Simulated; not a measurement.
# ZrBr2Cl2: one molecule under many settings

How do the results and run time of ZrBr2Cl2 respond when the settings are drawn wide?

The runs use an electronic-structure code, Gaussian basis; the settings change from run to run.

### Step 1. The relaxed structure

The geometry comes from an earlier relaxation with PBE0-D4 in a triple-zeta def2 set; it is a stationary point. Zr takes a core potential in def2 sets; no spin-orbit term is included.

SMILES `[Cl][Zr]([Cl])([Br])[Br]`, 5 atoms, charge 0, spin multiplicity 1.

Atoms are counted from 1 here; the program's logs count them from 0.

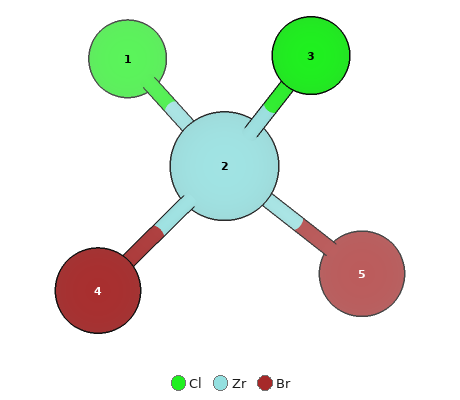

The structure; chlorine green, zirconium light teal, bromine red; atoms are numbered from 1 in the order of the file.

### Step 2. MP2/def2-mTZVPP

Set apart from the defaults: coordinates scaled by 1.05.

Input file in.yaml:

```yaml
crystal:
  periodic: [false, false, false]
  atoms:
    - {symbol: Cl, position_ang: [-0.625976, -0.344806, 2.334010]}
    - {symbol: Zr, position_ang: [0.028616, -0.035542, 0.015890]}
    - {symbol: Cl, position_ang: [2.076703, -1.267976, -0.413364]}
    - {symbol: Br, position_ang: [-1.851803, -0.915251, -1.538339]}
    - {symbol: Br, position_ang: [0.424855, 2.486190, -0.441667]}
basis:
  gaussian: {orbitals: def2-mTZVPP}
hamiltonian: {xc: {name: HF}}
correlation: {method: mp2}
```

The run is started by

```
dft run in.yaml --threads 4 --pin off --events-out ev --progress --plain --max-ram 11315MiB
```

The program printed:

```text
Functional definition: HF
  name "HF"
  cite "Fock, Z. Phys. 61, 126 (1930) doi:10.1007/BF01340294"
  parent pbe
  exchange = exact_x
  correlation = 0
1509 factors; integrals over basis functions are off by at most 2.1e-4 eV
mean field evaluation 1: about -166276.2943 eV, gradient 3.4e1 eV
mean field evaluation 2: about -166276.2995 eV, gradient 3.4e1 eV
mean field evaluation 4: about -166280.3317 eV, gradient 1.9e0 eV
mean field evaluation 8: about -166280.3575 eV, gradient 1.3e-3 eV
mean field -166280.35749768 eV, -6110.6904291654 hartree, gradient 1.8e-6 eV, S^2 0.000000; 0 other end points of the search recorded, 0 dependent functions left out
28 core orbitals not correlated: weight in the atoms' cores, before any rotation towards them, 1.000 or more for the frozen orbitals, at most 0.000 for the correlated occupied ones
reference -166280.35749768 eV, -6110.6904291654 hartree; 30, 30 occupied and 101, 101 virtual orbitals, 1509 factors
second order -27.53039753 eV of doubles, -0.00000000 eV of singles
Total energy: -166307.88789522 eV, -6111.7021526140 hartree
```

Wall time 3.3 s (4 threads of Arm Neoverse V2, shared host); peak memory 0.53 GiB.

### Step 3. RPA/x2c-TZVPPall

Set apart from the defaults: unrestricted orbitals.

Input file in.yaml:

```yaml
crystal:
  periodic: [false, false, false]
  atoms:
    - {symbol: Cl, position_ang: [-0.596168, -0.328387, 2.222866]}
    - {symbol: Zr, position_ang: [0.027254, -0.033849, 0.015134]}
    - {symbol: Cl, position_ang: [1.977812, -1.207596, -0.393680]}
    - {symbol: Br, position_ang: [-1.763622, -0.871668, -1.465085]}
    - {symbol: Br, position_ang: [0.404624, 2.367800, -0.420635]}
basis:
  gaussian: {orbitals: x2c-TZVPPall}
magnetization: {spin_polarized: true, initial_magnetization: 0}
hamiltonian: {xc: {name: HF}}
correlation: {method: rpa}
```

Launched as before.

The program printed:

```text
Functional definition: HF
  name "HF"
  cite "Fock, Z. Phys. 61, 126 (1930) doi:10.1007/BF01340294"
  parent pbe
  exchange = exact_x
  correlation = 0
1743 factors; integrals over basis functions are off by at most 6.0e-4 eV
mean field evaluation 1: about -264693.0032 eV, gradient 2.1e1 eV
mean field evaluation 2: about -264693.1780 eV, gradient 2.2e1 eV
mean field evaluation 4: about -264696.0357 eV, gradient 1.5e0 eV
mean field evaluation 8: about -264696.0714 eV, gradient 6.0e-2 eV
mean field evaluation 16: about -264696.0715 eV, gradient 3.0e-6 eV
mean field -264696.07149754 eV, -9727.4012100934 hartree, gradient 3.0e-6 eV, S^2 0.000000; 0 other end points of the search recorded, 0 dependent functions left out
42 core orbitals not correlated: weight in the atoms' cores, before any rotation towards them, 1.000 or more for the frozen orbitals, at most 0.000 for the correlated occupied ones
reference -264696.07149754 eV, -9727.4012100934 hartree; 30, 30 occupied and 187, 187 virtual orbitals, 1743 factors
Total energy: -264734.56516666 eV, -9728.8158263414 hartree
Relativity: scalar
```

Run time: 19 s. Hardware: 4 threads of Arm Neoverse V2, shared host; peak memory 1.3 GiB.

⟨S²⟩ 0.000.

### Step 4. rPW86-PBE/def2-SVP

Options: charge -1, multiplicity 2, atoms shaken by 0.08 Å, a grid of angular degree 47, rVV10 dispersion, high accuracy.

Input file in.yaml:

```yaml
crystal:
  periodic: [false, false, false]
  atoms:
    - {symbol: Cl, position_ang: [-0.462494, -0.496539, 2.240739]}
    - {symbol: Zr, position_ang: [-0.034254, -0.081518, 0.014084]}
    - {symbol: Cl, position_ang: [1.955125, -1.136274, -0.285705]}
    - {symbol: Br, position_ang: [-1.948647, -0.805167, -1.551523]}
    - {symbol: Br, position_ang: [0.401726, 2.317025, -0.372560]}
basis:
  gaussian: {orbitals: def2-SVP, final_grid: {core_spheres: 20, valence_spheres: 16, degree: 47}}
total_charge: -1
magnetization: {spin_polarized: true, initial_magnetization: 1}
hamiltonian: {xc: {name: rPW86-PBE}, dispersion: rvv10}
accuracy: high
output: {forces: true}
```

Launched as before.

The program printed, cut to the lines that bear on the results:

```text
Functional definition: rPW86-PBE+rVV10
  name "rPW86-PBE+rVV10"
  cite "Murray, Lee & Langreth, J. Chem. Theory Comput. 5, 2754 (2009) doi:10.1021/ct900365q"
  cite "Perdew, Burke & Ernzerhof, Phys. Rev. Lett. 77, 3865 (1996) doi:10.1103/PhysRevLett.77.3865"
  cite "Vydrov & Van Voorhis, J. Chem. Phys. 133, 244103 (2010) doi:10.1063/1.3521275"
  cite "Sabatini, Gorni & de Gironcoli, Phys. Rev. B 87, 041108(R) (2013) doi:10.1103/PhysRevB.87.041108"
  parent "pbe"
[...]
2474 factors; integrals over basis functions are off by at most 6.7e-9 eV
[...]
mean field -166459.87835606 eV, -6117.2876990271 hartree, gradient 5.9e-8 eV, S^2 0.751552; 10 other end points of the search recorded, 0 dependent functions left out
[...]
reference -166459.87837092 eV, -6117.2876995732 hartree; 59, 58 occupied and 72, 73 virtual orbitals, 2474 factors
Total energy: -166459.87837092 eV, -6117.2876995732 hartree
Atom 0 at    -0.462494    -0.496539     2.240739 Å, force    -0.512540    -0.570699     2.087507 eV/Å
Atom 1 at    -0.034254    -0.081518     0.014084 Å, force    -1.766399     0.125529    -1.033138 eV/Å
Atom 2 at     1.955125    -1.136274    -0.285705 Å, force     2.519986    -1.226706    -0.301411 eV/Å
Atom 3 at    -1.948647    -0.805167    -1.551523 Å, force    -0.571546    -0.097067    -0.294493 eV/Å
Atom 4 at     0.401726     2.317025    -0.372560 Å, force     0.330499     1.768944    -0.458464 eV/Å
Dipole moment:    -0.071738     0.137820    -0.117860 e Å
```

Run time: 91 s. Hardware: 4 threads of Arm Neoverse V2, shared host; peak memory 0.56 GiB.

Largest force 2.819 eV/Å, ⟨S²⟩ 0.752.

### Step 5. revPBE0/def2-TZVPP

Input file in.yaml:

```yaml
crystal:
  periodic: [false, false, false]
  atoms:
    - {symbol: Cl, position_ang: [-0.596168, -0.328387, 2.222866]}
    - {symbol: Zr, position_ang: [0.027254, -0.033849, 0.015134]}
    - {symbol: Cl, position_ang: [1.977812, -1.207596, -0.393680]}
    - {symbol: Br, position_ang: [-1.763622, -0.871668, -1.465085]}
    - {symbol: Br, position_ang: [0.404624, 2.367800, -0.420635]}
basis:
  gaussian: {orbitals: def2-TZVPP}
hamiltonian: {xc: {name: revPBE0}}
```

The command is unchanged.

The program printed, cut to the lines that bear on the results:

```text
Functional definition: revPBE0
  name "revPBE0"
  cite "Zhang & Yang, Phys. Rev. Lett. 80, 890 (1998) doi:10.1103/PhysRevLett.80.890"
  cite "Adamo & Barone, J. Chem. Phys. 110, 6158 (1999) doi:10.1063/1.478522"
  cite "Perdew, Burke & Ernzerhof, Phys. Rev. Lett. 77, 3865 (1996) doi:10.1103/PhysRevLett.77.3865"
[...]
1866 factors; their error is unknown
[...]
mean field -166414.85152801 eV, -6115.6329936165 hartree, gradient 7.0e-5 eV, S^2 0.000000; 0 other end points of the search recorded, 0 dependent functions left out
reference -166414.85157885 eV, -6115.6329954849 hartree; 58, 58 occupied and 178, 178 virtual orbitals, 1866 factors
Total energy: -166414.85157885 eV, -6115.6329954849 hartree
```

It took 6 s on 4 threads of Arm Neoverse V2, shared host; peak memory 0.88 GiB.

### Step 6. B2PLYP/def2-mTZVPP

Set apart from the defaults: atoms shaken by 0.03 Å, high accuracy.

Input file in.yaml:

```yaml
crystal:
  periodic: [false, false, false]
  atoms:
    - {symbol: Cl, position_ang: [-0.666347, -0.339850, 2.223642]}
    - {symbol: Zr, position_ang: [0.028416, -0.044321, 0.014751]}
    - {symbol: Cl, position_ang: [1.986430, -1.238835, -0.395917]}
    - {symbol: Br, position_ang: [-1.706646, -0.859009, -1.509402]}
    - {symbol: Br, position_ang: [0.463552, 2.369831, -0.416592]}
basis:
  gaussian: {orbitals: def2-mTZVPP}
hamiltonian: {xc: {name: B2PLYP}}
accuracy: high
output: {forces: true}
```

The command is unchanged.

The program printed, cut to the lines that bear on the results:

```text
Functional definition: B2PLYP
  name "B2PLYP"
  cite "Grimme, J. Chem. Phys. 124, 034108 (2006) doi:10.1063/1.2148954"
  cite "Becke, Phys. Rev. A 38, 3098 (1988) doi:10.1103/PhysRevA.38.3098"
  cite "Lee, Yang & Parr, Phys. Rev. B 37, 785 (1988) doi:10.1103/PhysRevB.37.785"
[...]
2820 factors; integrals over basis functions are off by at most 8.2e-9 eV
[...]
mean field -166386.06772661 eV, -6114.5752084254 hartree, gradient 4.9e-8 eV, S^2 0.000000; 0 other end points of the search recorded, 0 dependent functions left out
28 core orbitals not correlated: weight in the atoms' cores, before any rotation towards them, 1.000 or more for the frozen orbitals, at most 0.000 for the correlated occupied ones
reference -166386.06775465 eV, -6114.5752094559 hartree; 30, 30 occupied and 101, 101 virtual orbitals, 2820 factors
second order -33.86245498 eV of doubles, -0.00000000 eV of singles
[...]
Total energy: -166395.21061749 eV, -6114.9112034682 hartree
Atom 0 at    -0.666347    -0.339850     2.223642 Å, force    -0.057330    -0.034535     0.203006 eV/Å
Atom 1 at     0.028416    -0.044321     0.014751 Å, force     0.358626     0.261211     0.276146 eV/Å
Atom 2 at     1.986430    -1.238835    -0.395917 Å, force     0.222289    -0.146145    -0.015553 eV/Å
Atom 3 at    -1.706646    -0.859009    -1.509402 Å, force    -0.523658    -0.219064    -0.439315 eV/Å
Atom 4 at     0.463552     2.369831    -0.416592 Å, force     0.000073     0.138533    -0.024284 eV/Å
Dipole moment:    -0.050144    -0.004072    -0.042553 e Å
```

It took 43 s on 4 threads of Arm Neoverse V2, shared host; peak memory 1 GiB.

Largest force 0.718 eV/Å, dipole 0.32 D.

### Step 7. PBE0/def2-TZVPD

This run has charge +1, multiplicity 2.

Input file in.yaml:

```yaml
crystal:
  periodic: [false, false, false]
  atoms:
    - {symbol: Cl, position_ang: [-0.596168, -0.328387, 2.222866]}
    - {symbol: Zr, position_ang: [0.027254, -0.033849, 0.015134]}
    - {symbol: Cl, position_ang: [1.977812, -1.207596, -0.393680]}
    - {symbol: Br, position_ang: [-1.763622, -0.871668, -1.465085]}
    - {symbol: Br, position_ang: [0.404624, 2.367800, -0.420635]}
basis:
  gaussian: {orbitals: def2-TZVPD}
total_charge: 1
magnetization: {spin_polarized: true, initial_magnetization: 1}
hamiltonian: {xc: {name: PBE0}}
```

Launched as before.

The program printed, cut to the lines that bear on the results:

```text
Functional definition: PBE0
  name "PBE0"
  cite "Adamo & Barone, J. Chem. Phys. 110, 6158 (1999) doi:10.1063/1.478522"
  cite "Perdew, Burke & Ernzerhof, Phys. Rev. Lett. 77, 3865 (1996) doi:10.1103/PhysRevLett.77.3865"
  parent pbe
[...]
1959 factors; their error is unknown
[...]
mean field -166392.55677947 eV, -6114.8136767197 hartree, gradient 3.4e-6 eV, S^2 0.765417; 10 other end points of the search recorded, 0 dependent functions left out
reference -166392.55683297 eV, -6114.8136786856 hartree; 58, 57 occupied and 188, 189 virtual orbitals, 1959 factors
Total energy: -166392.55683297 eV, -6114.8136786856 hartree
```

Wall time 2.2 min (4 threads of Arm Neoverse V2, shared host); peak memory 2.4 GiB.

⟨S²⟩ 0.765.

### Step 8. B3LYP/x2c-TZVPPall

This run has D3(BJ) with three-body dispersion, relativity set to none.

in.yaml, as its differences from that of step 7:

```diff
@@ -9,5 +9,3 @@
 basis:
-  gaussian: {orbitals: def2-TZVPD}
-total_charge: 1
-magnetization: {spin_polarized: true, initial_magnetization: 1}
-hamiltonian: {xc: {name: PBE0}}
+  gaussian: {orbitals: x2c-TZVPPall}
+hamiltonian: {xc: {name: B3LYP}, dispersion: d3bjatm, pseudopotentials: {relativity: none}}
```

Same command.

The program printed, cut to the lines that bear on the results:

```text
Functional definition: B3LYP
  name "B3LYP"
  cite "Stephens, Devlin, Chabalowski & Frisch, J. Phys. Chem. 98, 11623 (1994) doi:10.1021/j100096a001"
  cite "Becke, Phys. Rev. A 38, 3098 (1988) doi:10.1103/PhysRevA.38.3098"
  cite "Lee, Yang & Parr, Phys. Rev. B 37, 785 (1988) doi:10.1103/PhysRevB.37.785"
  cite "Vosko, Wilk & Nusair, Can. J. Phys. 58, 1200 (1980) doi:10.1139/p80-159"
[...]
2045 factors; their error is unknown
[...]
mean field -259713.56844869 eV, -9544.2976003099 hartree, gradient 3.0e-5 eV, S^2 0.000000; 0 other end points of the search recorded, 0 dependent functions left out
reference -259713.56875573 eV, -9544.2976115933 hartree; 72, 72 occupied and 187, 187 virtual orbitals, 2045 factors
WARN: the results are in doubt because the basis set is contracted for relativity, which is off
Total energy: -259714.05364279 eV, -9544.3154308642 hartree
In doubt: the basis set is contracted for relativity, which is off
```

Wall time 10 s (4 threads of Arm Neoverse V2, shared host); peak memory 1.2 GiB.

### Step 9. rPW86-PBE/def2-TZVP

Options: charge -1, multiplicity 2.

in.yaml, as its differences from that of step 8:

```diff
@@ -9,3 +9,6 @@
 basis:
-  gaussian: {orbitals: x2c-TZVPPall}
-hamiltonian: {xc: {name: B3LYP}, dispersion: d3bjatm, pseudopotentials: {relativity: none}}
+  gaussian: {orbitals: def2-TZVP}
+total_charge: -1
+magnetization: {spin_polarized: true, initial_magnetization: 1}
+hamiltonian: {xc: {name: rPW86-PBE}}
+output: {forces: true}
```

The command is unchanged.

The program printed, cut to the lines that bear on the results:

```text
Functional definition: rPW86-PBE
  name "rPW86-PBE"
  cite "Murray, Lee & Langreth, J. Chem. Theory Comput. 5, 2754 (2009) doi:10.1021/ct900365q"
  cite "Perdew, Burke & Ernzerhof, Phys. Rev. Lett. 77, 3865 (1996) doi:10.1103/PhysRevLett.77.3865"
  parent pbe
[...]
1585 factors; their error is unknown
[...]
mean field -166497.73155453 eV, -6118.6787784131 hartree, gradient 3.3e-6 eV, S^2 0.751773; 20 other end points of the search recorded, 0 dependent functions left out
[...]
reference -166497.73169729 eV, -6118.6787836594 hartree; 59, 58 occupied and 151, 152 virtual orbitals, 1585 factors
WARN: the results are in doubt because the forces break the atoms' symmetry
Total energy: -166497.73169729 eV, -6118.6787836594 hartree
Atom 0 at    -0.596168    -0.328387     2.222866 Å, force    -0.670275    -0.270250     1.859153 eV/Å
Atom 1 at     0.027254    -0.033849     0.015134 Å, force     0.030550    -0.033799     0.041410 eV/Å
Atom 2 at     1.977812    -1.207596    -0.393680 Å, force     1.728431    -0.900441    -0.424837 eV/Å
Atom 3 at    -1.763622    -0.871668    -1.465085 Å, force    -1.467699    -0.665009    -1.091006 eV/Å
Atom 4 at     0.404624     2.367800    -0.420635 Å, force     0.378994     1.869499    -0.384720 eV/Å
Dipole moment:    -0.094806     0.104888    -0.128508 e Å
In doubt: the forces break the atoms' symmetry
```

Wall time 2.7 min (4 threads of Arm Neoverse V2, shared host); peak memory 0.97 GiB.

Largest force 1.995 eV/Å, ⟨S²⟩ 0.752. The log holds a warning on this run.

### Step 10. wB97/def2-SVP

Set apart from the defaults: finite nuclei.

in.yaml, as its differences from that of step 9:

```diff
@@ -9,6 +9,4 @@
 basis:
-  gaussian: {orbitals: def2-TZVP}
-total_charge: -1
-magnetization: {spin_polarized: true, initial_magnetization: 1}
-hamiltonian: {xc: {name: rPW86-PBE}}
+  gaussian: {orbitals: def2-SVP, nuclear_model: gaussian}
+hamiltonian: {xc: {name: wB97}}
 output: {forces: true}
```

The command is unchanged.

The program printed, cut to the lines that bear on the results:

```text
Functional definition: wB97
  name "wB97"
  cite "Chai & Head-Gordon, J. Chem. Phys. 128, 084106 (2008) doi:10.1063/1.2834918"
  cite "Becke, J. Chem. Phys. 107, 8554 (1997) doi:10.1063/1.475007"
[...]
  # The coefficients of nought are those of the uniform gas.
[...]
      + integral(e_c_pw_opposite_spin*poly(b97_u_opposite, 1, cos1, cos2, cos3, cos4))
1358 factors; their error is unknown
397 factors; integrals over basis functions are off by at most 1.1e-5 eV
[...]
mean field -166409.40830622 eV, -6115.4329589055 hartree, gradient 2.8e-5 eV, S^2 0.000000; 0 other end points of the search recorded, 0 dependent functions left out
[...]
reference -166409.40828507 eV, -6115.4329581281 hartree; 58, 58 occupied and 73, 73 virtual orbitals, 1358 factors
Total energy: -166409.40828507 eV, -6115.4329581281 hartree
Atom 0 at    -0.596168    -0.328387     2.222866 Å, force    -0.017317    -0.009786     0.066301 eV/Å
Atom 1 at     0.027254    -0.033849     0.015134 Å, force    -0.068597     0.075892    -0.092982 eV/Å
Atom 2 at     1.977812    -1.207596    -0.393680 Å, force     0.058377    -0.035641    -0.010645 eV/Å
Atom 3 at    -1.763622    -0.871668    -1.465085 Å, force     0.033231     0.013844     0.028038 eV/Å
Atom 4 at     0.404624     2.367800    -0.420635 Å, force    -0.005693    -0.044310     0.009288 eV/Å
Dipole moment:    -0.017351     0.019196    -0.023519 e Å
```

Wall time 6.5 s (4 threads of Arm Neoverse V2, shared host); peak memory 0.38 GiB.

Largest force 0.138 eV/Å, dipole 0.17 D.

### Step 11. All runs side by side

| level | charge | multiplicity | geometry | functions | energy (eV) | time |
| --- | --- | --- | --- | --- | --- | --- |
| MP2/def2-mTZVPP | 0 | 1 | scaled | 159 | -166307.888 | 3.3 s |
| RPA/x2c-TZVPPall | 0 | 1 | relaxed | 259 | -264734.565 | 19 s |
| rPW86-PBE/def2-SVP | -1 | 2 | shaken | 131 | -166459.878 | 91 s |
| revPBE0/def2-TZVPP | 0 | 1 | relaxed | 236 | -166414.852 | 6 s |
| B2PLYP/def2-mTZVPP | 0 | 1 | shaken | 159 | -166395.211 | 43 s |
| PBE0/def2-TZVPD | 1 | 2 | relaxed | 246 | -166392.557 | 2.2 min |
| B3LYP/x2c-TZVPPall | 0 | 1 | relaxed | 259 | -259714.054 | 10 s |
| rPW86-PBE/def2-TZVP | -1 | 2 | relaxed | 210 | -166497.732 | 2.7 min |
| wB97/def2-SVP | 0 | 1 | relaxed | 131 | -166409.408 | 6.5 s |

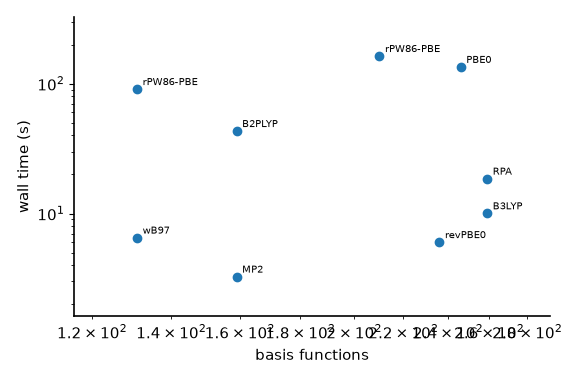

Wall time against the number of basis functions (shared host).

### Step 12. Outcome

| quantity | value |
| --- | --- |
| runs | 9 |
| quickest | MP2/def2-mTZVPP, 3.3 s |
| slowest | rPW86-PBE/def2-TZVP, 2.7 min |
| spread of total energies, same state and geometry | 98325.2 eV |

**Reading.** rPW86-PBE/def2-TZVP took 50 times as long as MP2/def2-mTZVPP. The jobs differ in tasks and options as well as level. The totals spread over 98325 eV; they can't be compared across methods or bases. Some of these runs are scalar-relativistic and others not, which shifts the totals of all-electron atoms past neon by several eV an atom and more; core potentials, where a basis has them, take the core out of the total altogether. At the PBE0-D4/def2-TZVP geometry and in the same state, the sound runs without point charges leave forces up to 0.14 eV/Å (wB97/def2-SVP), against 0.7 eV/Å where the atoms were moved.
